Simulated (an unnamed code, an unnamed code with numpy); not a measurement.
**Electron–phonon renormalisation of the gap of Cu2O (Cuprite)**

How does the gap of Cu2O (Cuprite) change when the atoms vibrate? The cell was relaxed beforehand at this level; its volume lies 2.6 % under that of the starting entry.

Main program and level: unnamed code; DFT PBEsol, scalar-relativistic, plane waves, PAW.

The experiments to compare with:

“Phonons, Nature of Bonding and Their Relation to Anomalous Thermal Expansion Behavior of M2O (M=Au, Ag, Cu)” (2013, arxiv:1311.4701) quotes from earlier work for Cu2O, cuprite, simple cubic (powder): lattice constant a (cubic lattice parameter) 4.268 Å at 293 K [room-temperature value, includes thermal expansion effects]; bulk modulus 112 GPa [literature value, measurement temperature not stated; probably derived from elastic …].

“Importance of surface oxygen vacancies for ultrafast hot carrier relaxation and transport in Cu2O” (2021, arxiv:2103.03167) quotes from earlier work for Cu2O, cuprite (literature value for bulk): band gap (direct band gap, experimental column) 2.17 eV.

“Magneto-absorption spectra of hydrogen-like yellow exciton series in cuprous oxide: excitons in strong magnetic fields” (2018, pmc:5959916) reports for Cu2O, cuprite, by magneto-absorption up to 32 T with exciton level fit (floating-zone single crystal, polished 40 um platelet, [100] orientation, 1.2 K): effective mass (electron, lowest conduction band at Gamma, in m0) 1 m0 [Model-dependent fit of exciton levels in magnetic field; may include polaronic enhancement].

This is a report of a sequence of runs, with most program output left out.

The database entry behind the starting cell differs from later determinations by our own check (0.1 to 0.3 % short, probably kX units), so it need not match the best structure at ambient conditions.

### Step 1. Set-up

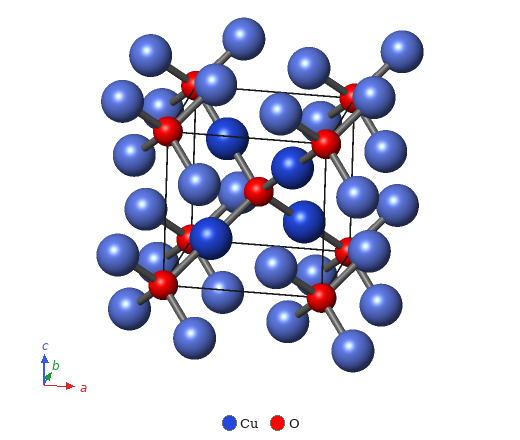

Start, viewed slightly off an axis; copper blue, oxygen red. Some periodic images of atoms are drawn too.

As a file:

```cif
data_structure
_symmetry_space_group_name_H-M 'Pn-3m:1'
_symmetry_Int_Tables_number 224
_cell_length_a 4.2224
_cell_length_b 4.2224
_cell_length_c 4.2224
_cell_angle_alpha 90.000
_cell_angle_beta 90.000
_cell_angle_gamma 90.000
_cell_volume 75.28
loop_
_atom_site_label
_atom_site_type_symbol
_atom_site_symmetry_multiplicity
_atom_site_Wyckoff_symbol
_atom_site_fract_x
_atom_site_fract_y
_atom_site_fract_z
_atom_site_occupancy
Cu1 Cu 4 b 0.25000 0.25000 0.25000 1
O1 O 2 a 0.00000 0.00000 0.00000 1
```

### Step 2. Tighter thresholds

The runs that follow take small differences, which need a base closer to rest than an ordinary relaxation gives.

The input, input.yaml:

```yaml
crystal:
  lattice:
    - [4.2223527861, 0.0, 0.0]
    - [0.0, 4.2223527861, 0.0]
    - [0.0, 0.0, 4.2223527861]
  atoms:
    - { symbol: Cu, position: [0.25, 0.25, 0.25] }
    - { symbol: Cu, position: [0.25, 0.75, 0.75] }
    - { symbol: Cu, position: [0.75, 0.75, 0.25] }
    - { symbol: Cu, position: [0.75, 0.25, 0.75] }
    - { symbol: O, position: [0.0, 0.0, 0.0] }
    - { symbol: O, position: [0.5, 0.5, 0.5] }
kpoints:
  mp_grid: { grid: [8, 8, 8] }
hamiltonian:
  xc: pbesol
scf:
  occupations: { method: fixed }
output:
  forces: true
  stress: true
  eigenvalues: true
relax:
  adjacent_minimum: "off"
  f_tol: 0.001
  max_steps: 60
  cell: { stress_tol: 0.01 }
```

Run with:

```
$ dft run input.yaml --threads 16 --pin off --max-ram 61440MiB --backend cuda --events-out ev --progress --plain --runs-dir out
```

Run time: 3 s. Hardware: 1 × NVIDIA GB200 with 16 threads of Arm Neoverse V2, shared host; peak memory 1.1 GiB.

Little changed from the start: no atom moved by 0.005 Å and no cell edge by 0.1 %.

This step gave:

```yaml
free_energy: -27473.9458 eV
pressure: -0.001808 GPa
energy_per_atom: -4578.9910 eV
volume_per_atom: 12.55 Å³
vbm_k: 0, 0, 0
cbm_k: 0, 0, 0
gap_on_the_ground_state_mesh: 0.5607 eV
direct_gap_on_the_ground_state_mesh: 0.5607 eV
```

### Step 3. Effective masses

Central differences along 13 directions give the curvature at each extremum. Two step lengths are used, which the caption names.

input.yaml, the sections that differ from step 2:

```yaml
scf:
  occupations: { method: gaussian, width: 0.01 }
  n_extra_bands: 12
output:
  eigenvalues: true
  eigenstates:
    kpoints:
      - [0.0, 0.0, 0.0]
      - [0.005376067, 0.0, 0.0]
      - [0.0, 0.005376067, 0.0]
      - [0.0, 0.0, 0.005376067]
      - [0.003801453, 0.003801453, 0.0]
      - [0.003801453, -0.003801453, 0.0]
      - [0.003801453, 0.0, 0.003801453]
      - [0.003801453, 0.0, -0.003801453]
      [... 151 more points cut here ...]
checkpoint:
  read: start.run
  write: ck
  compress: false
  write_wavefunctions: false
  write_every: 100000
# crystal, kpoints, hamiltonian: as in step 2
# relax: removed
```

It took 2.5 s on 1 × NVIDIA GB200 with 16 threads; peak memory 1.1 GiB.

Numbers from this step:

```
gap                             : 0.5607 eV
least direct gap at the extrema : 0.5607 eV
```

Principal masses from central differences at 0.008 and 0.03 1/Å; none where several bands meet, where no mass tensor could be fitted or where the gap at the point is too small for a parabola. Band extrema:

```tsv
band	point	k1	k2	k3	valleys in the zone	degeneracy	E - E_VBM (eV)	direct gap there (eV)	m1 (m_e)	m2 (m_e)	m3 (m_e)	DOS mass of one valley (m_e)	conductivity mass (m_e)	non-parabolicity (1/eV)
conduction	(0,0,0)	0	0	0	1	1	0.5607	0.5607	0.954	0.954	0.954	0.954	0.954	-
valence	(0,0,0)	0	0	0	1	3	0	0.5607	-	-	-	-	-	-
valence	(-0.5,-0.5,-0.5)	-0.5	-0.5	-0.5	1	3	-0.5893	2.916	-	-	-	-	-	-
```

Cartesian directions of the cell. Directional masses, by row:

```tsv
band	point	branch from the edge	offset from the edge (eV)	m along 100 (m_e)	m along 010 (m_e)	m along 001 (m_e)	m along 110 (m_e)	m along 101 (m_e)	m along 011 (m_e)	m along 111 (m_e)
conduction	(0,0,0)	1	0	0.951	0.951	0.951	0.953	0.953	0.953	0.957
valence	(0,0,0)	1	0	3.18	3.18	3.18	3.18	3.18	3.18	2.97
valence	(0,0,0)	2	0	3.18	3.18	3.18	0.411	0.411	0.411	0.222
valence	(0,0,0)	3	0	0.115	0.115	0.115	0.152	0.152	0.152	0.222
valence	(-0.5,-0.5,-0.5)	1	0	13.9	13.9	13.9	18.1	18.1	18.1	2.23
valence	(-0.5,-0.5,-0.5)	2	0	0.81	0.81	0.81	0.809	0.809	0.809	2.23
valence	(-0.5,-0.5,-0.5)	3	0	0.81	0.81	0.81	0.8	0.8	0.8	0.606
```

The refined gap is 0.561 eV, within a few meV of the value on the ground-state mesh. The valence top is threefold here, which spin–orbit coupling would split.

### Step 4. Zone-centre phonons and dielectric response

Polar scattering is set by the two dielectric constants and the longitudinal optical modes, which linear response at the zone centre gives.

input.yaml, the sections that differ from step 3:

```yaml
scf:
  occupations: { method: fixed }
output:
  eigenvalues: true
phonons:
  method: dfpt
  dielectric: true
  rigid_motions: translations
# crystal, kpoints, hamiltonian: as in step 3
# checkpoint: removed
```

Wall time 20 s (1 × NVIDIA GB200 with 16 threads); peak memory 3 GiB.

This step gave:

```
point group : m-3m
```

ε∞:

```
9.75 0.00 0.00
0.00 9.75 0.00
0.00 0.00 9.75
```

ε₀ (ions relaxed, fixed cell):

```
10.67  0.00  0.00
 0.00 10.67  0.00
 0.00  0.00 10.67
```

Born charge (rows field, columns displacement) (e), principal values of the symmetric part by kind of site:

```tsv
atom	atoms with these values	low	middle	high	mean
Cu1	4	0.44	0.44	1.62	0.83
O5	2	-1.66	-1.66	-1.66	-1.66
```

In full for O5:

```
-1.66  0.00  0.00
 0.00 -1.66  0.00
 0.00  0.00 -1.66
```

Transverse modes. Infrared lines, with heights relative to the strongest:

```tsv
position (cm⁻¹)	label	IR intensity ((D/A)^2/amu), degenerate modes summed, relative
68	T2u	0.0
84	Eu	0.0
146	T1u	2.5
359	A2u	0.0
532	T2g	0.0
652	T1u	100
```

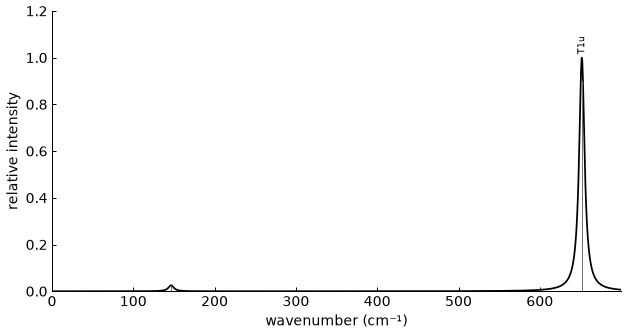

The infrared spectrum, broadened with Lorentzians of width 8 cm⁻¹; bars mark the lines.

No LO-TO term; unit eigenvectors of the mass-weighted matrix. Modes at Γ, with each element's share of the kinetic energy:

```tsv
mode	frequency (cm⁻¹)	symmetry	Cu %	O %
1	0.0	T1u	89	11
2	0.0	T1u	89	11
3	0.0	T1u	89	11
4	68.2	T2u	100	0
5	68.2	T2u	100	0
6	68.2	T2u	100	0
7	84.0	Eu	100	0
8	84.0	Eu	100	0
9	146.5	T1u	88	12
10	146.5	T1u	88	12
11	146.5	T1u	88	12
12	359.1	A2u	100	0
13	532.4	T2g	0	100
14	532.4	T2g	0	100
15	532.4	T2g	0	100
16	651.7	T1u	23	77
17	651.7	T1u	23	77
18	651.7	T1u	23	77
```

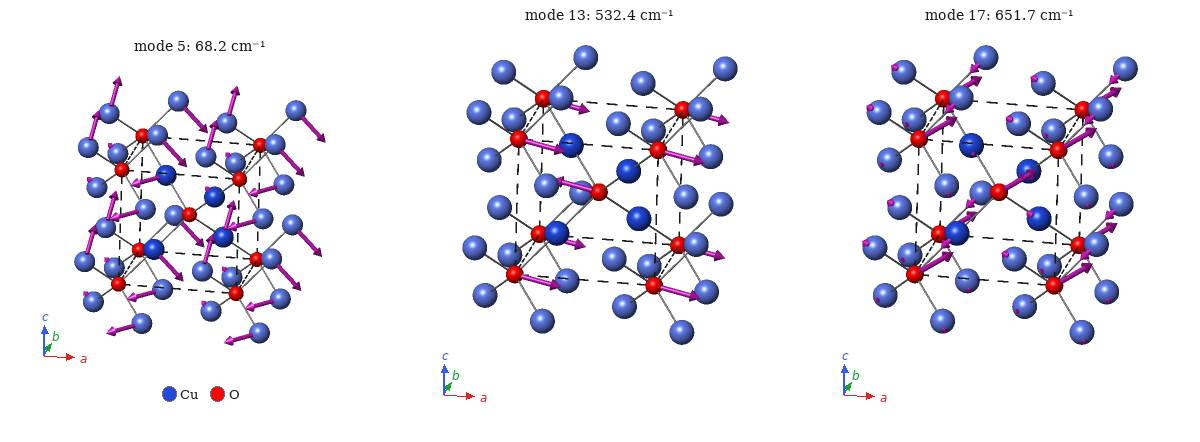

Displacement patterns of modes 5, 13 and 17 at Γ; arrows are exaggerated. Some periodic images of atoms are drawn too.

The ions raise the dielectric constant from 9.75 to 10.7, as means over the axes. At Γ itself the modes leave out the LO-TO term; with it the longitudinal polar modes lie above their transverse partners. The program warns that the force constants are not converged on this k-mesh, which bears on the modes and on the static constant.

### Step 5. Phonons, k-mesh 8×8×8, q mesh 2×2×2

input.yaml, as its differences from that of step 4:

```diff
@@ -22,3 +22,8 @@
   method: dfpt
-  dielectric: true
-  rigid_motions: translations
+  qmesh: [2, 2, 2]
+  temperatures: { t_max: 1000, t_step: 50 }
+  qpath:
+    path:
+      - [[0.0, 0.0, 0.0], [0.0, 0.5, 0.0], [0.5, 0.5, 0.0], [0.0, 0.0, 0.0], [0.5, 0.5, 0.5], [0.0, 0.5, 0.0]]
+      - [[0.5, 0.5, 0.0], [0.5, 0.5, 0.5]]
+    npoints: 10
```

Elapsed: 14 s, on 1 × NVIDIA GB200 with 16 threads; peak memory 2.3 GiB.

This step gave:

```
ε static absent                                            : rigid_motions_undeclared
lowest frequency on the path                               : 0 cm⁻¹
zero point energy                                          : 0.3020 eV/cell
unstable on mesh                                           : no
share of imaginary modes                                   : 0
highest frequency on the path or at a solved wavevector    : 670.1 cm⁻¹
mean frequency                                             : 270.7 cm⁻¹
edges of the widest gap between branches, on path and mesh : 359.3, 532.4 cm⁻¹, widest gap in the spectrum
mean sound speed                                           : 0.879 km/s
Debye temperature (second moment)                          : 672 K, from the second moment of the spectrum
logarithmic mean frequency                                 : 168.9 cm⁻¹
```

LO-TO term included. The phonon branches at the labelled points (cm⁻¹):

```tsv
point	branch 1	branch 2	branch 3	branch 4	branch 15	branch 16	branch 17	branch 18
Γ	0	0	0	68	532	652	652	672
X	29	29	74	74	609	609	632	632
M	50	50	80	80	608	608	633	633
Γ	0	0	0	68	532	652	652	672
R	65	65	65	81	534	650	650	650
X	29	29	74	74	609	609	632	632
jump to M	50	50	80	80	608	608	633	633
R	65	65	65	81	534	650	650	650
```

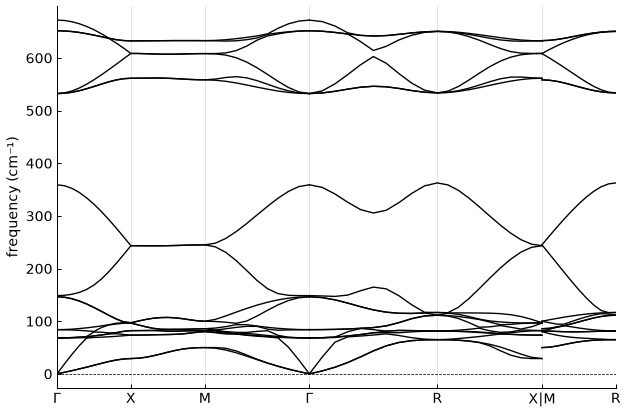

Phonon branches along the path.

The phonon density of states has structure finer than the step of the table below, so its rows give means over 50 cm⁻¹, whole bins alone (the curve runs from 5 to 675 cm⁻¹). Peaks (cm⁻¹: height): 75.0: 0.266, 555.0: 0.0959, 635.0: 0.134.

Tetrahedra on 16 16 16, mean over bins of 10 cm⁻¹. Phonon density of states against wavenumber; means over each step:

```tsv
wavenumber (cm⁻¹)	phonon density of states (1/cm⁻¹/cell)
50	0.0649
100	0.123
150	0.0127
200	0.0114
250	0.00614
300	0.0129
350	0.00262
400	0
450	0
500	0
550	0.0449
600	0.0258
650	0.0493
```

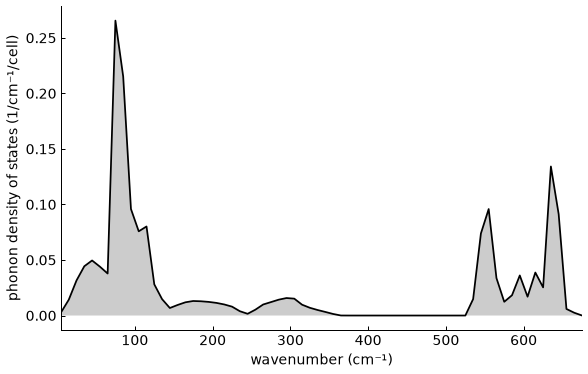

Phonon density of states, plotted against wavenumber.

### Step 6. The crystal at rest, 48 atoms

The undisplaced cell with the same mesh and settings, so that errors cancel in the differences.

System of this step: Cu2O (Cuprite). The cell holds 48 atoms: 32 Cu and 16 O. Its edges and angles: a = 8.445 Å, b = 8.445 Å, c = 8.445 Å, α = 90.0°, β = 90.0°, γ = 90.0°. It derives from Cu2O, repeated 2×2×2.

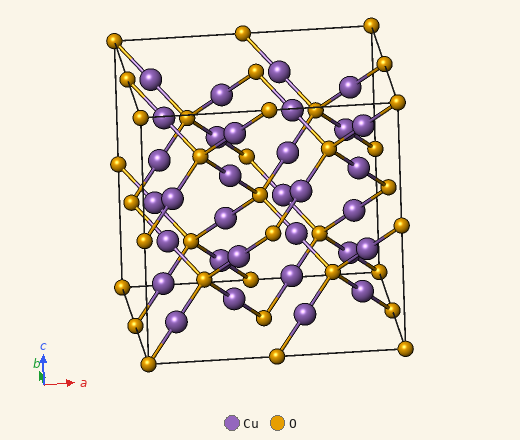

The cell of this step (copper purple, oxygen orange). Bonds to atoms that aren't drawn are left out. Some periodic images of atoms are drawn too.

The input, input.yaml:

```yaml
crystal:
  lattice:
    - [8.4447055722, 0.0, 0.0]
    - [0.0, 8.4447055722, 0.0]
    - [0.0, 0.0, 8.4447055722]
  atoms:
    - { symbol: Cu, position: [0.125, 0.125, 0.125] }
    - { symbol: Cu, position: [0.625, 0.125, 0.125] }
    - { symbol: Cu, position: [0.125, 0.625, 0.125] }
    - { symbol: Cu, position: [0.625, 0.625, 0.125] }
    - { symbol: Cu, position: [0.125, 0.125, 0.625] }
    - { symbol: Cu, position: [0.625, 0.125, 0.625] }
    - { symbol: Cu, position: [0.125, 0.625, 0.625] }
    - { symbol: Cu, position: [0.625, 0.625, 0.625] }
[... 36 atom lines left out ...]
    - { symbol: O, position: [0.25, 0.25, 0.75] }
    - { symbol: O, position: [0.75, 0.25, 0.75] }
    - { symbol: O, position: [0.25, 0.75, 0.75] }
    - { symbol: O, position: [0.75, 0.75, 0.75] }
kpoints:
  mp_grid: { grid: [2, 2, 2] }
hamiltonian:
  xc: pbesol
scf:
  occupations: { method: gaussian, width: 0.01 }
  n_extra_bands: 12
output:
  stress: true
  eigenvalues: true
  eigenstates: { kpoints: [[0.0, 0.0, 0.0], [0.0, 0.0, 0.0]] }
```

Wall time 2.1 s (1 × NVIDIA GB200 with 16 threads); peak memory 1.4 GiB; 3.9 s of CPU time.

Numbers from this step:

- free energy: -219791.4361 eV
- pressure: 0.1886 GPa
- energy per atom: -4578.9883 eV

From the run's Fermi level; bands 1 to 352 are filled. Levels at the listed points:

```tsv
k1	k2	k3	band 350 (eV)	band 351 (eV)	band 352 (eV)	band 353 (eV)	band 354 (eV)	band 355 (eV)
0	0	0	-0.2805	-0.2805	-0.2805	0.2803	0.7644	0.7644
0	0	0	-0.2805	-0.2805	-0.2805	0.2803	0.7644	0.7644
```

The run ends at a pressure of 0.19 GPa.

### Step 7. Displaced supercell, sign 1

All modes are displaced at once by their r.m.s. amplitudes at 0 K with random signs.

The input, input.yaml:

```yaml
crystal:
  lattice:
    - [8.4447055722, 0.0, 0.0]
    - [0.0, 8.4447055722, 0.0]
    - [0.0, 0.0, 8.4447055722]
  atoms:
    - { symbol: Cu, position: [0.1206348854, 0.1333933278, 0.1283825469] }
    - { symbol: Cu, position: [0.6171811626, 0.1170669682, 0.1328058865] }
    - { symbol: Cu, position: [0.1290296554, 0.6256229931, 0.1085099777] }
    - { symbol: Cu, position: [0.6201397118, 0.6212610812, 0.1386159546] }
    - { symbol: Cu, position: [0.1166911829, 0.1242800263, 0.6175215326] }
    - { symbol: Cu, position: [0.6188711121, 0.1252880311, 0.6210696819] }
    - { symbol: Cu, position: [0.1219827343, 0.6290944955, 0.6368052816] }
    - { symbol: Cu, position: [0.6221592455, 0.6250473571, 0.6312695584] }
[... 36 atom lines left out ...]
    - { symbol: O, position: [0.2478228313, 0.2407290422, 0.7508506813] }
    - { symbol: O, position: [0.7586971658, 0.2442585318, 0.7417686468] }
    - { symbol: O, position: [0.2530263027, 0.7498815464, 0.7635920284] }
    - { symbol: O, position: [0.7488248749, 0.7544291208, 0.750540506] }
kpoints:
  mp_grid: { grid: [2, 2, 2] }
hamiltonian:
  xc: pbesol
scf:
  occupations: { method: gaussian, width: 0.01 }
  n_extra_bands: 12
output:
  stress: true
  eigenvalues: true
  eigenstates: { kpoints: [[0.0, 0.0, 0.0], [0.0, 0.0, 0.0]] }
```

Run time: 2.6 s. Hardware: 1 × NVIDIA GB200 with 16 threads; peak memory 1.4 GiB; 7.4 s of CPU time.

Numbers from this step:

| Property | Result |
| --- | --- |
| free energy | -219790.1996 eV |
| pressure | 0.8370 GPa |
| energy per atom | -4578.9625 eV |

From the run's Fermi level; bands 1 to 352 are filled. Levels at the listed points:

```tsv
k1	k2	k3	band 350 (eV)	band 351 (eV)	band 352 (eV)	band 353 (eV)	band 354 (eV)	band 355 (eV)
0	0	0	-0.2784	-0.2708	-0.2651	0.2651	0.7864	0.8072
0	0	0	-0.2784	-0.2708	-0.2651	0.2651	0.7864	0.8072
```

The run ends at a pressure of 0.84 GPa.

### Step 8. Thermal line, sign -1

The mirror configuration, which cancels the odd orders.

The input, input.yaml:

```yaml
crystal:
  lattice:
    - [8.4447055722, 0.0, 0.0]
    - [0.0, 8.4447055722, 0.0]
    - [0.0, 0.0, 8.4447055722]
  atoms:
    - { symbol: Cu, position: [0.1293651146, 0.1166066722, 0.1216174531] }
    - { symbol: Cu, position: [0.6328188374, 0.1329330318, 0.1171941135] }
    - { symbol: Cu, position: [0.1209703446, 0.6243770069, 0.1414900223] }
    - { symbol: Cu, position: [0.6298602882, 0.6287389188, 0.1113840454] }
    - { symbol: Cu, position: [0.1333088171, 0.1257199737, 0.6324784674] }
    - { symbol: Cu, position: [0.6311288879, 0.1247119689, 0.6289303181] }
    - { symbol: Cu, position: [0.1280172657, 0.6209055045, 0.6131947184] }
    - { symbol: Cu, position: [0.6278407545, 0.6249526429, 0.6187304416] }
[... 36 atom lines left out ...]
    - { symbol: O, position: [0.2521771687, 0.2592709578, 0.7491493187] }
    - { symbol: O, position: [0.7413028342, 0.2557414682, 0.7582313532] }
    - { symbol: O, position: [0.2469736973, 0.7501184536, 0.7364079716] }
    - { symbol: O, position: [0.7511751251, 0.7455708792, 0.749459494] }
kpoints:
  mp_grid: { grid: [2, 2, 2] }
hamiltonian:
  xc: pbesol
scf:
  occupations: { method: gaussian, width: 0.01 }
  n_extra_bands: 12
output:
  stress: true
  eigenvalues: true
  eigenstates: { kpoints: [[0.0, 0.0, 0.0], [0.0, 0.0, 0.0]] }
```

The job ended after 2.6 s (1 × NVIDIA GB200 with 16 threads; peak memory 1.4 GiB; 7.4 s of CPU time).

Numbers from this step:

| Item | Value |
| --- | --- |
| free energy | -219790.2825 eV |
| pressure | 0.7787 GPa |
| energy per atom | -4578.9642 eV |

The run ends at a pressure of 0.78 GPa.

### Step 9. The gap's renormalisation, supercell 2×2×2

Each thermal configuration displaces all atoms of the supercell along all modes at once, with r.m.s. amplitudes and random signs, and is paired with its mirror image. A pair's edges are averaged and taken against the cell at rest. The pairs give the spread. Only the first pair of displaced runs is shown.

This step: DFT PBEsol, scalar-relativistic, plane waves, PAW (unnamed code with numpy post-processing).

This step gave:

| Quantity | Value |
| --- | --- |
| gap at rest | 0.5608 eV |
| modes left out | 0 |
| atoms | 48 |
| zero point renormalisation | -26.6 meV |
| Fröhlich term left out | -15.8 meV at 0 K: isotropic Froehlich term of the waves longer than the supercell, not in the shifts above |

Fixed cell; edges from the mean electrostatic potential; means over the degenerate sets; no Froehlich term for waves longer than the supercell. Renormalisation, by row:

```tsv
T (K)	pairs of lines	gap shift (meV)	standard error (meV)	valence edge (meV)	conduction edge (meV)	potential energy (meV/atom)	harmonic value (meV/atom)	pressure change (GPa)
0	4	-26.6	1.2	-24.7	-51.4	24.8	25.08	0.51
300	4	-89.7	6	-110.8	-200.5	48.17	46.62	-0.08
600	4	-160.8	12.6	-191.9	-352.8	92.48	80.64	0.02
```

Electron-phonon part at fixed cell. The gap by temperature:

```tsv
temperature (K)	gap (eV)
0	0.534
300	0.471
600	0.4
```

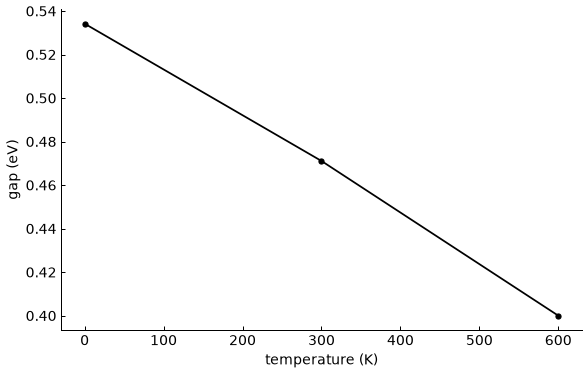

Gap against temperature.

(Continued in part 2 of 2.)

[Launcher and loader lines and one remark on files are left out of these logs.]

[Logs are printed without paths, hosts, clocks, repeated set-up lines and the standing remarks that a program may print on its own settings, such as how far it seeks lower states.]

[Hosts, paths, dates, database ids (printed as entryN), source tags and the programs' standing remarks are cut or masked in the printed files.]
